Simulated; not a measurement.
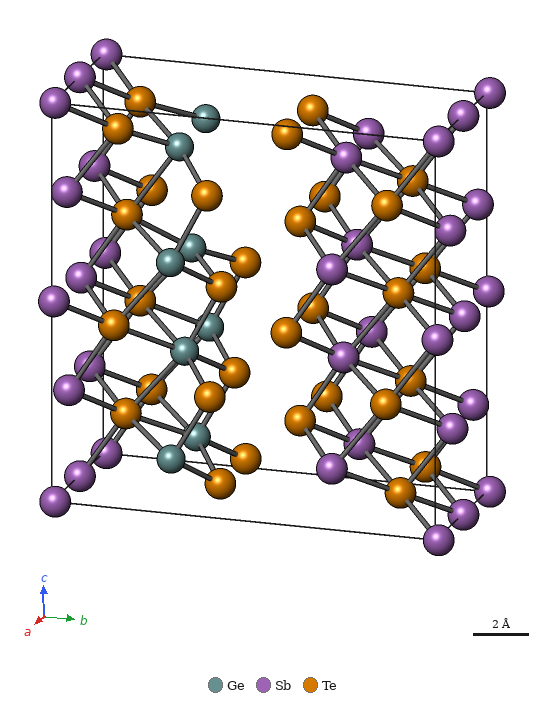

Figure 1. The structure (ball-and-stick view of the cell of the calculation, seen slightly off an axis). An atom can appear more than once, as a periodic image.

# Single-point calculation, with input and output: Ge$_{8}$Sb$_{16}$Te$_{31}$ (charge +1) (part 1 of 3)

The run: single-point calculation of Ge$_{8}$Sb$_{16}$Te$_{31}$ (defect cell, 55 atoms in the cell, total charge +1). Method and program: DFT PBE, scalar-relativistic, plane waves, PAW, spin-polarised.

The structure derives from a Materials Project entry.

**The input**
```yaml
crystal:
  lattice:
    - [8.61892, 0.0, -1.0e-06]
    - [-2.15473, -1.244034, -13.897081]
    - [0.0, 14.928408, -1.0e-06]
  atoms:
    - { symbol: Ge, position: [0.5892697897, 0.2778230265, 0.8664141327], spin: 0.2 }
    - { symbol: Ge, position: [0.3202222597, 0.2740307545, 0.579906358], spin: 0.2 }
    - { symbol: Ge, position: [0.0711330133, 0.2870785951, 0.3520255149] }
    - { symbol: Ge, position: [0.82053466, 0.2869029385, 0.1123693919] }
    - { symbol: Ge, position: [0.0418482718, 0.2733412569, 0.8700415915], spin: 0.2 }
    - { symbol: Ge, position: [0.8205265142, 0.2850071376, 0.6049133482] }
    - { symbol: Ge, position: [0.5750330494, 0.2895133926, 0.3532180645] }
    - { symbol: Ge, position: [0.3223505779, 0.2859873871, 0.1075451977] }
    - { symbol: Sb, position: [0.6804524773, 0.7251178649, 0.8936764442] }
    - { symbol: Sb, position: [0.4321206596, 0.7198557147, 0.6446366762] }
    - { symbol: Sb, position: [0.1799983235, 0.7244970692, 0.3957943419] }
    - { symbol: Sb, position: [0.9286568961, 0.7206601439, 0.1431373928] }
    - { symbol: Sb, position: [0.1800269855, 0.7162926462, 0.8919021465] }
    - { symbol: Sb, position: [0.931474861, 0.7214818437, 0.643352071] }
    - { symbol: Sb, position: [0.6786070708, 0.7177101664, 0.3917030689] }
    - { symbol: Sb, position: [0.4311131058, 0.7258488474, 0.1450050263] }
    - { symbol: Sb, position: [0.2510908295, 0.0109942852, 0.7514252165] }
    - { symbol: Sb, position: [0.0012809834, 0.0056384399, 0.5024748704] }
    - { symbol: Sb, position: [0.7541555754, 0.0118338619, 0.2506086489] }
    - { symbol: Sb, position: [0.4977747128, 0.0060232826, 0.003171176] }
    - { symbol: Sb, position: [0.7515605067, 0.0059456954, 0.746420948] }
    - { symbol: Sb, position: [0.5051618915, 0.0102427383, 0.502173902] }
    - { symbol: Sb, position: [0.2501184549, -0.0012967119, 0.2477706438] }
    - { symbol: Sb, position: [0.0050612099, 0.0094113062, 0.0010950701] }
    - { symbol: Te, position: [0.0966662476, 0.3839592267, 0.5267635789] }
    - { symbol: Te, position: [0.8488774362, 0.3917360006, 0.281587099] }
    - { symbol: Te, position: [0.5993424176, 0.3858689991, 0.0333071807] }
    - { symbol: Te, position: [0.8449193921, 0.3836556219, 0.7847913666] }
    - { symbol: Te, position: [0.5956695015, 0.3881933024, 0.5267742189] }
    - { symbol: Te, position: [0.3460403637, 0.3888732031, 0.2811014169] }
    - { symbol: Te, position: [0.0902632781, 0.3837955823, 0.0337445027] }
    - { symbol: Te, position: [0.8987625885, 0.6002170527, 0.9663031239] }
    - { symbol: Te, position: [0.6541099109, 0.6016131269, 0.7184655423], spin: 0.2 }
    - { symbol: Te, position: [0.4000457344, 0.6011019983, 0.4700712923] }
    - { symbol: Te, position: [0.1525991556, 0.6037366436, 0.2189105808] }
    - { symbol: Te, position: [0.402194299, 0.6004570728, 0.9660343733], spin: 0.2 }
    - { symbol: Te, position: [0.1566486326, 0.5991578491, 0.7200339877], spin: 0.2 }
    - { symbol: Te, position: [0.9055018125, 0.5989247754, 0.4697319763] }
    - { symbol: Te, position: [0.6501857525, 0.6004708013, 0.218507774] }
    - { symbol: Te, position: [0.4656219433, 0.8694657448, 0.8228531762] }
    - { symbol: Te, position: [0.2186732932, 0.8687514453, 0.5739325602] }
    - { symbol: Te, position: [0.9634585874, 0.8659896901, 0.3228429185] }
    - { symbol: Te, position: [0.7184739518, 0.8713986476, 0.0716860457] }
    - { symbol: Te, position: [0.9674392017, 0.869647306, 0.8222084673] }
    - { symbol: Te, position: [0.7196316037, 0.8662672537, 0.572686] }
    - { symbol: Te, position: [0.4722545712, 0.8651532682, 0.3218278165] }
    - { symbol: Te, position: [0.2170559011, 0.869571323, 0.0757653772] }
    - { symbol: Te, position: [0.7794895997, 0.1427572439, 0.9216968418] }
    - { symbol: Te, position: [0.5329168134, 0.1333870528, 0.6756249179] }
    - { symbol: Te, position: [0.2845293232, 0.1349842791, 0.4296958697] }
    - { symbol: Te, position: [0.036174327, 0.131150911, 0.1766225048] }
    - { symbol: Te, position: [0.2804114811, 0.1340707208, 0.9280489632] }
    - { symbol: Te, position: [0.03083272, 0.1315200273, 0.675595292] }
    - { symbol: Te, position: [0.7839816418, 0.1326932427, 0.4283007078] }
    - { symbol: Te, position: [0.5282430436, 0.1300346618, 0.1759863835] }
magnetization:
  spin_polarized: true
total_charge: 1
basis:
  ecutwfc: 420
  fft_grid_basis: typed
kpoints:
  mp_grid: { grid: [2, 1, 1] }
hamiltonian:
  xc: pbe
  pseudopotentials: { kind: paw }
scf:
  occupations: { method: gaussian, width: 0.05 }
output:
  forces: true
  stress: false
  eigenvalues: true
  bader: true
  write_density: true
  volumetric_format: npy
  populations: true
```

Launch command:
```bash
dft run input.yaml --threads 8 --pin off --max-ram 16384MiB --backend cpu --events-out ev --progress --plain --runs-dir out
```

**Log**
```
Engine: dft, x86_64-unknown-linux-gnu
Pseudopotentials: kind: paw
Pseudopotential: Ge, paw, valence charge 14, recommended cutoff 420 eV (normal), Ge.paw
Pseudopotential: Sb, paw, valence charge 15, recommended cutoff 420 eV (normal), Sb.paw
Pseudopotential: Te, paw, valence charge 16, recommended cutoff 420 eV (normal), Te.paw
Functional definition: PBE
  parameter kappa = 0.804
  parameter beta = 0.06672455060314922
  exchange = pbe_x(kappa = kappa, mu = beta*pi^2/3)
  correlation = pbe_c(beta = beta)
Crystal: 55 atoms, lattice volume = 1788.092 Å³
Basis set: ecut = 420 eV, 34933 PW (Γ), exchange–correlation on 120×192×200 points (8 copies of the dense FFT grid, shifted against one another)
Bands: 509, of which v1, the nominal top of the filled ones, is band 424 counted from 1 (423 counted from 0)
Symmetry: 1 space group operations
Space group: P1 (ITA 1), of the structure as read, at distance tolerance 1.2e-4 Å
Magnetic group: BNS 1.1 (UNI 1), of the structure as read, at distance tolerance 1.2e-4 Å
k-points: 2
Non-local potential: Ge, projectors of the file, l = 0: 2, l = 1: 2, l = 2: 3, l = 3: 1
Non-local potential: Sb, projectors of the file, l = 0: 2, l = 1: 2, l = 2: 2, l = 3: 2
Non-local potential: Te, projectors of the file, l = 0: 2, l = 1: 2, l = 2: 2, l = 3: 2
PAW form: soft (Blöchl's): semilocal exchange-correlation on the pseudo side does not see the compensation charge
PAW one-centre angular grid: Ge, 590 points (default); XC on 64 Gauss nodes
PAW one-centre angular grid: Sb, 590 points (default); XC on 64 Gauss nodes
PAW one-centre angular grid: Te, 590 points (default); XC on 64 Gauss nodes
Initial density: superposition of atomic densities (chi_scale 0.1, normalization cell)
Starting moments: Σ|m| = 1.2 μB on 6 of 55 sites
Initial wavefunctions: pseudopotential atomic-orbital guess
Functional: x = pbe(κ = 0.804, μ = 0.2195149727645171), c = pbe(β = 0.06672455060314922)
iter 1 solved again at ethr=1.22e-3 eV; its pass at ethr=3.10e-3 eV (dr2=1.03e1 eV) is discarded
SCF iter   1: F=—  HF=-354504.870368 eV  |F-HF|=—  |Δ(HF+E_count)|=         —  Δρ=9.07e-3 (↑8.70e-3 ↓9.07e-3)  dr2=1.03e1  dr2_m=3.11e-1  M=0.014 μB ∫|m|=0.178 μB  β_m=0.30  ethr=1.22e-3  ⟨swp⟩=2.0  Hψ=9922  notcnv=0
preconditioner: auto → Resta (q_TF=auto, 2.409 Å⁻¹)  ε∞=4.4  [insulator: Δε(μ)=0.140 eV  Ē_g=8.172 eV  σ=0.050 eV  W_gap=0.95  n_scr=428 (ndim 8)  ℏωp=15.1 eV  f_vac=0.033  D(μ)=2.51/eV (n_scr^D=4)  ε∞_Penn≈4.4]
spin=Collinear: Resta preconditioning applied to the charge; magnetization (m = ρ↑ − ρ↓) channel mixes plain (no charge-response kernel on spin).
SCF iter   2: F=—  HF=-354503.837409 eV  |F-HF|=—  |Δ(HF+E_count)|=    1.03e0  Δρ=6.43e-3 (↑6.21e-3 ↓6.43e-3)  dr2=3.13e0  dr2_m=1.55e-1  M=0.022 μB ∫|m|=0.141 μB  β_m=0.30  ethr=1.21e-3  ⟨swp⟩=3.0  Hψ=2392  notcnv=0
SCF iter   3: F=—  HF=-354503.485474 eV  |F-HF|=—  |Δ(HF+E_count)|=   3.52e-1  Δρ=3.94e-3 (↑3.77e-3 ↓3.94e-3)  dr2=7.83e-1  dr2_m=7.68e-2  M=0.027 μB ∫|m|=0.117 μB  β_m=0.30  ethr=3.70e-4  ⟨swp⟩=2.0  Hψ=2366  notcnv=0  defer=318
SCF iter   4: F=—  HF=-354503.475889 eV  |F-HF|=—  |Δ(HF+E_count)|=   9.58e-3  Δρ=1.99e-3 (↑1.92e-3 ↓1.99e-3)  dr2=1.39e-1  dr2_m=3.82e-2  M=0.031 μB ∫|m|=0.098 μB  β_m=0.30  ethr=9.24e-5  ⟨swp⟩=2.0  Hψ=2250  notcnv=0  defer=318
SCF iter   5: F=—  HF=-354503.482606 eV  |F-HF|=—  |Δ(HF+E_count)|=   6.72e-3  Δρ=1.16e-3 (↑1.16e-3 ↓1.16e-3)  dr2=1.98e-2  dr2_m=1.90e-2  M=0.026 μB ∫|m|=0.081 μB  β_m=0.30  ethr=1.64e-5  ⟨swp⟩=2.0  Hψ=2107  notcnv=0  defer=318
SCF iter   6: F=—  HF=-354503.489369 eV  |F-HF|=—  |Δ(HF+E_count)|=   6.76e-3  Δρ=7.96e-4 (↑7.96e-4 ↓7.89e-4)  dr2=5.51e-3  dr2_m=9.47e-3  M=0.023 μB ∫|m|=0.067 μB  β_m=0.30  ethr=2.34e-6  ⟨swp⟩=2.0  Hψ=2199  notcnv=0  defer=318
SCF iter   7: F=—  HF=-354503.492239 eV  |F-HF|=—  |Δ(HF+E_count)|=   2.87e-3  Δρ=5.53e-4 (↑5.39e-4 ↓5.53e-4)  dr2=1.42e-3  dr2_m=4.72e-3  M=0.019 μB ∫|m|=0.056 μB  β_m=0.30  ethr=6.50e-7  ⟨swp⟩=2.0  Hψ=3073  notcnv=0  defer=318
Mixer restart at iter 7: flushing history
spin-set hold released at iteration 7 (site moments contracting): the magnetisation degrees of freedom join the quasi-Newton model from the next iteration; the mixer history was flushed
SCF iter   8: F=—  HF=-354503.492990 eV  |F-HF|=—  |Δ(HF+E_count)|=   7.50e-4  Δρ=3.92e-4 (↑3.84e-4 ↓3.92e-4)  dr2=9.87e-4  dr2_m=2.36e-3  M=0.017 μB ∫|m|=0.047 μB  β_m=0.65  ethr=1.68e-7  ⟨swp⟩=1.5  Hψ=1720  notcnv=0  defer=318
SCF iter   9: F=—  HF=-354503.494445 eV  |F-HF|=—  |Δ(HF+E_count)|=   1.46e-3  Δρ=3.17e-5 (↑2.87e-5 ↓3.17e-5)  dr2=2.63e-4  dr2_m=2.21e-6  M=0.007 μB ∫|m|=0.016 μB  β_m=0.82  ethr=1.17e-7  ⟨swp⟩=2.2  Hψ=2299  notcnv=0  defer=318
SCF iter  10: F=—  HF=-354503.494639 eV  |F-HF|=—  |Δ(HF+E_count)|=   1.93e-4  Δρ=2.01e-5 (↑1.90e-5 ↓2.01e-5)  dr2=2.13e-4  dr2_m=6.63e-7  M=0.005 μB ∫|m|=0.010 μB  β_m=0.91  ethr=3.11e-8  ⟨swp⟩=2.2  Hψ=2137  notcnv=0  defer=318
SCF iter  11: F=—  HF=-354503.494761 eV  |F-HF|=—  |Δ(HF+E_count)|=   1.23e-4  Δρ=1.23e-5 (↑1.21e-5 ↓1.23e-5)  dr2=1.51e-4  dr2_m=4.84e-8  M=0.002 μB ∫|m|=0.003 μB  β_m=0.75  ethr=2.52e-8  ⟨swp⟩=2.5  Hψ=2138  notcnv=0  defer=318
SCF iter  12: F=—  HF=-354503.494765 eV  |F-HF|=—  |Δ(HF+E_count)|=   3.56e-6  Δρ=4.29e-6 (↑4.29e-6 ↓3.91e-6)  dr2=6.09e-6  dr2_m=5.76e-8  M=0.001 μB ∫|m|=0.002 μB  β_m=0.79  ethr=1.78e-8  ⟨swp⟩=2.0  Hψ=2074  notcnv=0  defer=318
SCF iter  13: F=—  HF=-354503.494504 eV  |F-HF|=—  |Δ(HF+E_count)|=   2.61e-4  Δρ=2.64e-6 (↑2.43e-6 ↓2.64e-6)  dr2=3.31e-6  dr2_m=2.07e-8  M=0.000 μB ∫|m|=0.001 μB  β_m=0.79  ethr=7.20e-10  ⟨swp⟩=2.5  Hψ=2456  notcnv=0  defer=318
SCF iter  14: F=—  HF=-354503.494505 eV  |F-HF|=—  |Δ(HF+E_count)|=   8.99e-7  Δρ=1.75e-6 (↑1.75e-6 ↓1.54e-6)  dr2=1.06e-6  dr2_m=9.44e-9  M=0.000 μB ∫|m|=0.001 μB  β_m=0.88  ethr=3.91e-10  ⟨swp⟩=2.5  Hψ=2056  notcnv=0  defer=318
SCF iter  15: F=—  HF=-354503.494506 eV  |F-HF|=—  |Δ(HF+E_count)|=   7.26e-7  Δρ=1.04e-6 (↑9.89e-7 ↓1.04e-6)  dr2=3.28e-7  dr2_m=1.77e-9  M=0.000 μB ∫|m|=0.000 μB  β_m=0.78  ethr=1.25e-10  ⟨swp⟩=2.5  Hψ=2134  notcnv=0  defer=318
SCF iter  16: F=-354503.494506 eV  HF=-354503.494506 eV  |F-HF|=9.43e-9  |Δ(HF+E_count)|=   1.88e-7  Δρ=3.00e-7 (↑2.95e-7 ↓3.00e-7)  dr2=2.67e-8  dr2_m=5.83e-11  M=0.000 μB ∫|m|=0.000 μB  ethr=1.18e-11  ⟨swp⟩=9.5  Hψ=9808  notcnv=0
SCF 1 converged in 16 iterations: F = -354503.494506 eV  dr2 = 2.67e-8
  greatest PAW one-centre occupation: 0.998 electrons in one spin orbital (limit 2), on the Ge atom at site 2 (counted from 0), in its partial waves of l = 2
```

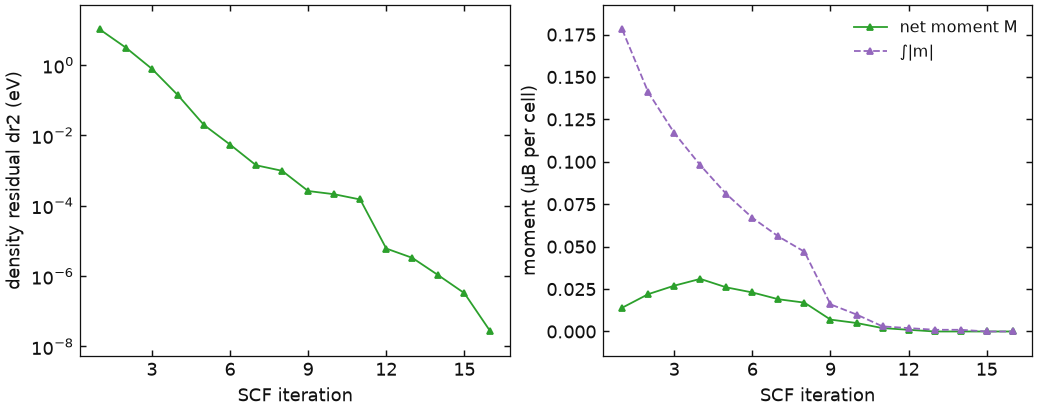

Figure 2. Convergence of the self-consistent field: density residual dr2 and magnetic moment against the SCF iteration. The residual falls at every step. The net moment stays at 0.0 μB per cell, and ∫|m| falls to zero.

```
WARN: the starting moments were not kept: the SCF closed with an absolute magnetisation of 1.0e-4 μB, where they sum to 1.2 μB in size (6 sites). That is at most 0.1 of that sum. Measured as dr2_m measures the in/out step, that magnetisation stands 6.7e-11 eV from none, at or under the dr2_threshold of 1.0e-7 eV: it is no larger than a step whose dr2_m would equal this threshold. The system may hold no moment; this SCF shows only that its start led to no more than that. To try another start: raise the starting moments (crystal.atoms[].spin, magnetization.per_species, magnetization.initial_magnetization, or on a non-collinear deck that types none of these the spinor_matrix: blocks that start its atoms; where the total moment is fixed, keep their sum and leave initial_magnetization as it is; typed ones take the place of any that the run laid by itself, positive ones on a crystal's lanthanoids without a Hubbard term where scf.initial_density.shell_occupations: [] is typed) or, if the notice of its spin-set hold's release reads "site moments contracting" or "site moments show no strong build", lengthen the hold (scf.mixing.spin_hold: { on: { confirm: 4 } }). Each may lead to a state that holds a moment. A second SCF, from the converged charge density, with the starting moments and any scf.initial_density.shell_occupations laid on it anew, would have followed, and was not run: the deck does not ask for one (magnetization.retry_lost_moments is false, the default). To let it run, set magnetization.retry_lost_moments: true and run the deck again, where that key's refused combinations let it; where memory then withholds it, that run's warning says so.
SCF converged after 16 iterations
Magnetization: 0.0000 μB (423.5000 up, 423.5000 down)
Absolute magnetization: 0.0001 μB (∫|ρ↑−ρ↓|, with the PAW one-centre terms)
Spin contamination: 0.0000 ħ² per cell (⟨S²⟩ above its minimum at these occupations)
Per-site moments (μB) at R_I (Å): [(3.2101102494824808e-6, 1.1543737546599238), (-8.79433457476419e-7, 1.1579714578605758), (-1.4203264521367385e-7, 1.1669553617724824), (2.726616823146896e-7, 1.156646333715422), (1.0194322274048615e-6, 1.1452278155887095), (-4.379715122770075e-7, 1.1847840536740128), (-1.9471052509944262e-7, 1.164802305841829), (-1.0543782133255963e-7, 1.1747684686308466), (1.4145927637974617e-6, 1.2380998871179398), (1.4375469506563646e-6, 1.2213764935704645), (6.470754156006266e-7, 1.2387987132934606), (1.1491533416343603e-6, 1.2374414678544798), (1.3334899291010271e-6, 1.2032575761808302), (1.552143426740252e-6, 1.2273634304929617), (1.2828298963836873e-6, 1.2101563744458599), (2.0217846761158146e-6, 1.2391290453249943), (7.001543009383943e-8, 1.2439392170312924), (3.541953093516033e-7, 1.2343951689825572), (8.166648132889423e-7, 1.2405120884510017), (3.3705362343692192e-6, 1.2273911124404224), (-1.0820259523424216e-7, 1.243158742740361), (4.812874506327947e-7, 1.2281300502719943), (2.413012962791134e-6, 1.2385108947871268), (6.543003328283047e-6, 1.2345925410007152), (4.030209953789033e-7, 1.1579714578605758), (4.41054876216222e-8, 1.156646333715422), (-1.401990484078402e-7, 1.1543737546599238), (3.322534674000322e-8, 1.1585457151728673), (5.47656339668904e-7, 1.160902837906416), (-5.3529395298524804e-8, 1.1688554965946572), (2.481939823496729e-9, 1.1452278155887095), (-1.2526635817502787e-6, 1.2308838426679143), (-1.9109943071617128e-6, 1.2330725452880762), (-5.134008178523242e-7, 1.2213764935704645), (-7.579881678823403e-7, 1.2387987132934606), (-2.3370860640558596e-6, 1.2264932989405253), (-1.178310291042866e-6, 1.2032575761808302), (5.992883648154149e-7, 1.2273634304929617), (3.75176407212727e-7, 1.2101563744458599), (-3.211327879523902e-7, 1.301967155454424), (-2.6469394192465475e-7, 1.294759549844375), (-2.3467810890745244e-7, 1.2931687652814425), (-6.257553434877744e-7, 1.286250961017319), (-3.285515462717579e-7, 1.2993024213994846), (-3.8707096142747903e-7, 1.279691626215723), (2.3097221707026192e-8, 1.2935552259531407), (-5.500121577155188e-7, 1.2385108947871268), (-2.507584619385952e-7, 1.1728898959351028), (5.957589836107389e-7, 1.2281300502719943), (6.357888161466761e-7, 1.1679304311179006), (-5.758576976391338e-7, 1.2345925410007152), (-4.879563538323755e-7, 1.236261627026408), (5.023135816998204e-7, 1.2343951689825572), (3.255456850453866e-7, 1.2407741916576422), (-2.70516727311539e-7, 1.2273911124404224)]
Free energy (F): -354503.494506 eV
Harris-Foulkes:  -354503.494506 eV  (|F-HF|=9.43e-9)
Internal energy: -354503.479766 eV  (E = F + TS)
E sigma→0 (E₀):  -354503.487136 eV
Entropy (-TS):   -0.014740 eV (-0.268 meV/atom)
Fermi energy:    8.702671 eV
--- Per-component energies (eV) ---
  E_band       = -12548.452016
  E_kinetic    = 9739.420751
  E_local      = -91129.443994  (includes V_loc(G=0)·N_el)
  E_nonlocal   = -528.931318
  E_hartree    = 48350.248055
  E_xc         = -6649.917996
  E_vxc        = -5251.010637  (∫ρ·V_xc dr)
  E_paw        = -233833.615474  (= ΣΔE_a)
  E_vpaw       = -22078.994003  (= ΣTr[D̂ρ^β])
  E_aug_tail   = -0.003327  (compensation charges beyond the density's cutoff)
  E_ewald      = -80451.236462
  E_smearing   = -0.014740  (= −TS)
  E_closure    = -0.000000  (closes the sum)
  E_deformation_potential = 13.360030  (in the stress; not in F)
  Σ components = -354503.494506   (vs F -354503.494506, Δ=0.00e0)
```

Run time: a run of the calculation behind this (55 atoms in its input) needed 89 s of wall time on 8 threads of Intel Xeon 6975P-C (Granite Rapids), with a peak memory of 12 GiB. The host was shared, so the time is rough. The program was a development build.
